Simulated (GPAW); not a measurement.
# MgO (Periclase): plasmons and their dispersion

Wanted: the plasmon energy of MgO (Periclase) and how it moves with q. The cell comes from an older database entry, whose edges can differ from later determinations, mostly by under a per cent.

Method: DFT, PBE, plane-wave PAW (GPAW data sets), scalar-relativistic, RPA, finite momentum transfer, in GPAW 26.7.0.

The database entry behind the starting cell differs from later determinations by our own check (about 0.1 % long), so it need not match the best structure at ambient conditions.

## Step 1: Set-up

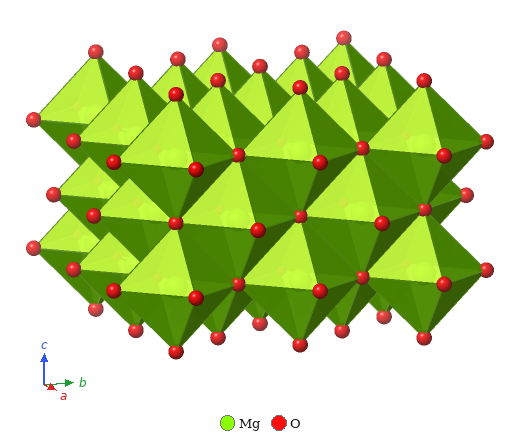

The cell as given, slightly off an axis (magnesium green, oxygen red). 2×2×1 cells are drawn. This picture shows the conventional cell, with its axes. Some periodic images of atoms are drawn too.

## Step 2: Ground state

First the ground state: is it a metal or has it a gap?

This step: DFT, PBE, plane-wave PAW (GPAW data sets), scalar-relativistic, ground state (GPAW 26.7.0).

gs.py

```python
from ase import Atoms
from ase.dft.bandgap import bandgap
from gpaw import GPAW, PW, FermiDirac

atoms = Atoms(['Mg', 'O'],
              cell=[[0.000000000000, 2.108500000000, 2.108500000000],
                    [2.108500000000, 0.000000000000, 2.108500000000],
                    [2.108500000000, 2.108500000000, 0.000000000000]],
              scaled_positions=[[0.000000000000, 0.000000000000, 0.000000000000],
                                [0.500000000000, 0.500000000000, 0.500000000000]],
              pbc=[True, True, True])
atoms.calc = GPAW(mode=PW(500), xc='PBE', kpts={'size': (11, 11, 11), 'gamma': True},
                  occupations=FermiDirac(0.05), maxiter=150, txt='gs.txt')
print('energy (eV)', atoms.get_potential_energy())
print('Fermi level (eV)', atoms.calc.get_fermi_level())
print('valence electrons', atoms.calc.get_number_of_electrons())
print('gap (eV)', bandgap(atoms.calc, output=None)[0])
print('direct gap (eV)', bandgap(atoms.calc, direct=True, output=None)[0])
atoms.calc.write('gs.gpw')
```

Started as:

```console
> OMP_NUM_THREADS=1 python gs.py
```

Numbers of over 12 decimals in the logs are rounded to 6 here.

The program printed:

```text
__  _  _
 | _ |_)|_||  |
 |__||  | ||/\| - 26.7.0

Versions:
  Python: 3.12.14
  ASE:    3.29.0
  Numpy:  2.5.5
  Scipy:  1.18.1
  Libxc:  7.0.0

Input parameters:
  mode=PW(ecut=500.0),
  kpts=MonkhorstPack(size=(11, 11, 11), gamma=True),
  maxiter=150,
  occupations=Occupations(name='fermi-dirac', width=0.05, fixmagmom=False),
  xc=XC(name='PBE')

Diagonalizing LCAO Hamiltonian
Converting LCAO to pw mode

[...]
|          1 |       -34.291 |     2.000 |
|          2 |       -34.291 |     2.000 |
[...]
|         10 |        29.021 |     0.000 |
|         11 |        29.146 |     0.000 |

Gap: 4.742 eV
Transition (v -> c):
  (s=0, k=0, n=7, [0.00, 0.00, 0.00]) -> (s=0, k=0, n=8, [0.00, 0.00, 0.00])
No difference between direct/indirect transitions

--- standard output ---
energy (eV) -11.779569
Fermi level (eV) 5.770399
valence electrons 16.0
gap (eV) 4.742429
direct gap (eV) 4.742429
[key lines of the parts left out:]
Converged in 8 steps
Free energy:     -11.779569
dipole moment: (-6.047426, -6.047426, -6.047426)  # |e|*Ang
```

Run time: 11 s. Hardware: 1 thread of Arm Neoverse N1, shared host; peak memory 0.13 GiB.

This step gave:

| Property | Result |
| --- | --- |
| energy | -11.78 eV |
| Fermi energy | 5.770 eV |
| gap on the k-mesh | 4.742 eV |
| direct gap on the mesh | 4.742 eV |
| electrons | 16 |

There is a gap, 4.74 eV on this mesh (points off the mesh can give less).

## Step 3: Bands for the response

The response needs many more empty bands than the density does.

This step: DFT, PBE, plane-wave PAW (GPAW data sets), scalar-relativistic, bands at fixed density (GPAW 26.7.0).

nscf.py

```python
from ase.dft.bandgap import bandgap
from gpaw import GPAW, FermiDirac

calc = GPAW('gs.gpw').fixed_density(kpts={'size': (19, 19, 19), 'gamma': True}, nbands=33, convergence={'bands': 27},
                                    occupations=FermiDirac(0.001), txt='nscf.txt')
print('gap (eV)', bandgap(calc, output=None)[0])
print('direct gap (eV)', bandgap(calc, direct=True, output=None)[0])
print('top band over the Fermi level (eV)', min(calc.get_eigenvalues(kpt=k)[26] for k in range(len(calc.get_ibz_k_points()))) - calc.get_fermi_level())
calc.write('full.gpw', mode='all')
```

Started as:

```console
> OMP_NUM_THREADS=1 python nscf.py
```

The program printed:

```text
Diagonalizing LCAO Hamiltonian
Converting LCAO to pw mode
convergence criteria:
- Maximum integral of absolute [eigenst]ate change: 4e-08 eV^2 / valence electron
maximum number of iterations: 150

SCF iterations
|iter     |      energy | eigst |  dens |
|iter:   1||             | +3.26 |       |
|iter:   2||             | +1.57 |       |
|iter:   3||             | -0.32 |       |
[...]
|iter:   7||             | -6.37 |       |
|iter:   8||             | -7.24 |       |
|iter:   9||             | -7.82c|       |
SCF steps: 9
  __  _  _
 | _ |_)|_||  |
 |__||  | ||/\| - 26.7.0

Versions:
  Python: 3.12.14
  ASE:    3.29.0
  Numpy:  2.5.5
  Scipy:  1.18.1
  Libxc:  7.0.0

Input parameters:
  mode=PW(ecut=500.0),
  convergence={'bands': 27},
  gpts=array([16, 16, 16]),
  kpts=MonkhorstPack(size=(19, 19, 19), gamma=True),
  maxiter=150,
  nbands=33,
  occupations=Occupations(name='fermi-dirac', width=0.001, fixmagmom=False),
  parallel={},
  xc=XC(name='PBE')

--- standard output ---
gap (eV) 4.726596
direct gap (eV) 4.742429
top band over the Fermi level (eV) 47.713715
```

Elapsed: 89 s, on 1 thread; peak memory 0.21 GiB.

This step gave:

| Quantity | Value |
| --- | --- |
| gap on the k-mesh | 4.727 eV |

## Step 4: Loss at finite momentum

The inverse dielectric function at finite momentum is what electrons and inelastic X-rays measure.

This step: DFT, PBE, plane-wave PAW (GPAW data sets), scalar-relativistic, RPA, finite momentum transfer (GPAW 26.7.0).

eels.py

```python
import numpy as np
from gpaw.response.df import DielectricFunction

df = DielectricFunction('full.gpw', frequencies={'type': 'nonlinear', 'domega0': 0.03, 'omega2': 8},
                        ecut=60,
                        eta=0.2,
                        nbands=27,
                        txt='df.txt')
for i, q_c in enumerate([[0.0526315789, 0.0000000000, 0.0000000000], [0.1052631579, 0.0000000000, 0.0000000000], [0.1578947368, 0.0000000000, 0.0000000000], [0.2105263158, 0.0000000000, 0.0000000000], [0.2631578947, 0.0000000000, 0.0000000000], [0.3157894737, 0.0000000000, 0.0000000000], [0.3684210526, 0.0000000000, 0.0000000000]]):
    df.get_eels_spectrum(xc='RPA', q_c=np.array(q_c), filename=f'eels_{i}.csv')
```

Started as:

```console
> OMP_NUM_THREADS=1 python eels.py
```

The program printed:

```text
Using integrator: PointIntegrator
NonLinearFrequencyDescriptor(from 0.000 to 129.080 eV, 561 points)
Nonperiodic BCs:  [False False False]
Using integrator: PointIntegrator
NonLinearFrequencyDescriptor(from 0.000 to 129.080 eV, 561 points)
Nonperiodic BCs:  [False False False]

Calculating chi0 body with:
    Ground state adapter containing:
    Number of spins: 1
    Number of kpoints: 6859
    Number of irreducible kpoints: 220
    Number of completely occupied states: 8
    Number of partially occupied states: 8

    Linear response parametrization:
    q_c: [0.0526315789, 0.0, 0.0]
    Number of frequency points: 561
    Planewave cutoff: 60.0
    Number of bands: 27
    Number of planewaves: 15
    Broadening (eta): 0.2

Integrating chi0 body.

Symmetries of q_c:
    Direct symmetries (Uq -> q): 6
    Indirect symmetries (TUq -> q): 0
In total 6 allowed symmetries.

1330 groups of equivalent kpoints. 80.609418% reduction.

Integral kind: spectral function
```

It took 3.3 min on 1 thread; peak memory 0.21 GiB.

Read-outs, printed or worked out from the files:

| Property | Result |
| --- | --- |
| centre of weight of the strongest loss peak in the window | 23.12 eV |

The loss function −Im 1/ε(q,E) has structure finer than the step of the table below, so its rows give means over 2.5 eV, whole bins alone (the curve runs from 0 to 36 eV). Peaks (eV: height): q = 0.14 Å⁻¹ 20.44: 1.27, 23.59: 1.84, 31.69: 0.593; q = 0.27 Å⁻¹ 23.74: 1.77; q = 0.41 Å⁻¹ 23.15: 1.68; q = 0.54 Å⁻¹ 23.01: 1.57; q = 0.68 Å⁻¹ 15.34: 0.502, 23.01: 1.44.

The momentum lies along (-0.58, 0.58, 0.58). Loss function −Im 1/ε(q,E) against energy loss; means over each step:

```csv
energy loss (eV),q = 0.14 Å⁻¹,q = 0.27 Å⁻¹,q = 0.41 Å⁻¹,q = 0.54 Å⁻¹,q = 0.68 Å⁻¹,q = 0.81 Å⁻¹,q = 0.95 Å⁻¹
2.5,0.00261,0.00242,0.00216,0.00192,0.00170,0.00150,0.00132
5.0,0.0298,0.0248,0.0170,0.00989,0.00632,0.00464,0.00365
7.5,0.0859,0.0821,0.0746,0.0666,0.0532,0.0378,0.0232
10.0,0.177,0.174,0.163,0.154,0.141,0.125,0.108
12.5,0.356,0.334,0.303,0.267,0.233,0.206,0.188
15.0,0.365,0.386,0.412,0.431,0.440,0.436,0.419
17.5,0.445,0.434,0.422,0.407,0.391,0.371,0.351
20.0,0.994,0.964,0.916,0.848,0.773,0.700,0.630
22.5,1.58,1.52,1.45,1.36,1.26,1.15,1.02
25.0,1.36,1.34,1.29,1.22,1.14,1.05,0.959
27.5,0.581,0.592,0.610,0.628,0.640,0.632,0.607
30.0,0.411,0.421,0.439,0.448,0.453,0.454,0.451
32.5,0.498,0.496,0.494,0.494,0.499,0.508,0.521
```

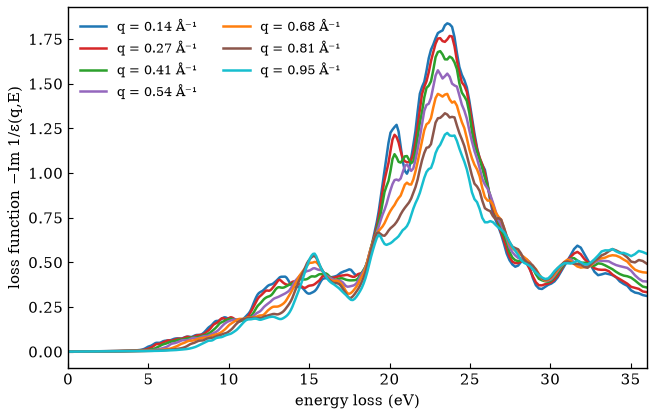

Loss function −Im 1/ε(q,E) against energy loss.

## Step 5: Loss with ALDA

ALDA on top of RPA lets exchange and correlation respond too.

This step: DFT, PBE, plane-wave PAW (GPAW data sets), scalar-relativistic, linear-response TDDFT with the ALDA kernel, finite momentum transfer (GPAW 26.7.0).

Changes to eels.py since step 4:

```diff
@@ -9,2 +9,2 @@
 for i, q_c in enumerate([[0.0526315789, 0.0000000000, 0.0000000000], [0.1052631579, 0.0000000000, 0.0000000000], [0.1578947368, 0.0000000000, 0.0000000000], [0.2105263158, 0.0000000000, 0.0000000000], [0.2631578947, 0.0000000000, 0.0000000000], [0.3157894737, 0.0000000000, 0.0000000000], [0.3684210526, 0.0000000000, 0.0000000000]]):
-    df.get_eels_spectrum(xc='RPA', q_c=np.array(q_c), filename=f'eels_{i}.csv')
+    df.get_eels_spectrum(xc='ALDA', q_c=np.array(q_c), filename=f'eels_{i}.csv')
```

Started as:

```console
> OMP_NUM_THREADS=1 python eels.py
```

The program printed:

```text
Using integrator: PointIntegrator
NonLinearFrequencyDescriptor(from 0.000 to 129.080 eV, 561 points)
Nonperiodic BCs:  [False False False]
Using integrator: PointIntegrator
NonLinearFrequencyDescriptor(from 0.000 to 129.080 eV, 561 points)
Nonperiodic BCs:  [False False False]

Calculating chi0 body with:
    Ground state adapter containing:
    Number of spins: 1
    Number of kpoints: 6859
    Number of irreducible kpoints: 220
    Number of completely occupied states: 8
    Number of partially occupied states: 8

    Linear response parametrization:
    q_c: [0.0526315789, 0.0, 0.0]
    Number of frequency points: 561
    Planewave cutoff: 60.0
    Number of bands: 27
    Number of planewaves: 15
    Broadening (eta): 0.2

Integrating chi0 body.

Symmetries of q_c:
    Direct symmetries (Uq -> q): 6
    Indirect symmetries (TUq -> q): 0
In total 6 allowed symmetries.

1330 groups of equivalent kpoints. 80.609418% reduction.

Integral kind: spectral function
```

The job ended after 3.3 min (1 thread; peak memory 0.3 GiB).

Read-outs, printed or worked out from the files:

| Item | Value |
| --- | --- |
| centre of weight of the strongest loss peak in the window | 23.07 eV |

The loss function −Im 1/ε(q,E) has structure finer than the step of the table below, so its rows give means over 5 eV, whole bins alone (the curve runs from 0 to 36 eV). Peaks (eV: height): q = 0.14 Å⁻¹ 23.6: 1.93, 31.5: 0.621; q = 0.27 Å⁻¹ 23.0: 1.86; q = 0.41 Å⁻¹ 23.0: 1.78; q = 0.54 Å⁻¹ 23.0: 1.66; q = 0.68 Å⁻¹ 23.0: 1.53.

The momentum lies along (-0.58, 0.58, 0.58). Table of loss function −Im 1/ε(q,E) by energy loss; means over each step:

```csv
energy loss (eV),q = 0.14 Å⁻¹,q = 0.27 Å⁻¹,q = 0.41 Å⁻¹,q = 0.54 Å⁻¹,q = 0.68 Å⁻¹,q = 0.81 Å⁻¹,q = 0.95 Å⁻¹
5,0.0328,0.0300,0.0252,0.0194,0.0132,0.00781,0.00526
10,0.180,0.174,0.169,0.159,0.148,0.137,0.123
15,0.378,0.382,0.387,0.389,0.386,0.378,0.367
20,0.992,0.967,0.931,0.884,0.827,0.763,0.695
25,1.33,1.30,1.26,1.20,1.13,1.05,0.961
30,0.485,0.485,0.493,0.498,0.505,0.510,0.511
```

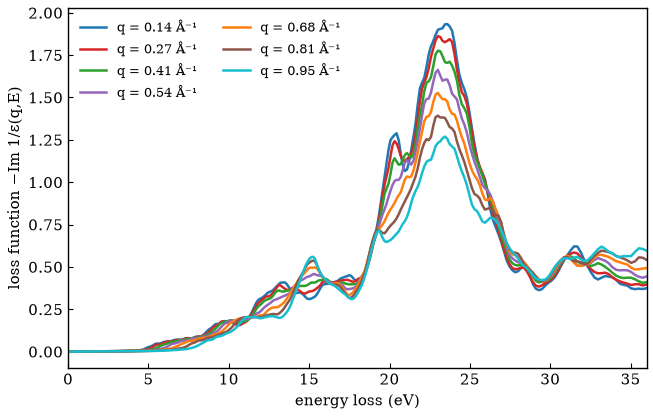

Loss function −Im 1/ε(q,E) against energy loss.

The centre of weight of the strongest loss peak stays at 23.1 eV, at about the same cost with the bands' step included (this step alone took 3.3 min, against 3.3 min).

## Step 6: Results

- centre of weight of the strongest loss peak in the window (loss at finite momentum, q = 0.14 per Å): 23.1 eV
- centre of weight of the strongest loss peak in the window (loss with ALDA, q = 0.14 per Å): 23.1 eV

The centre of weight of the loss peak changes by under 1 % in “loss with ALDA”. At q = 0.14 Å⁻¹ the loss function has distinct maxima near 13.4 eV, 20.4 eV, 23.6 eV and 31.7 eV. Loss at finite momentum: the centre of weight of the main loss peak, taken over the points above half height, moves from 23.1 eV at q = 0.14 Å⁻¹ to 23.7 eV at 0.95 Å⁻¹. Loss with ALDA: the centre of weight of the main loss peak, taken over the points above half height, moves from 23.1 eV at q = 0.14 Å⁻¹ to 23.4 eV at 0.95 Å⁻¹. Heights and fine structure depend on the k-mesh and the broadening typed. The window ends at 36 eV, and stronger loss can lie above it. Excitons are missing, and the PBE gap sets the onset of loss too low as a rule.

[Machine, clock and banner lines and Python warnings are left out of the logs.]

[Logs are printed without paths, hosts, clocks, repeated set-up lines and the standing remarks that a program may print on its own settings, such as how far it seeks lower states.]

[Hosts, paths, dates, database ids (printed as entryN), source tags and the programs' standing remarks are cut or masked in the printed files.]
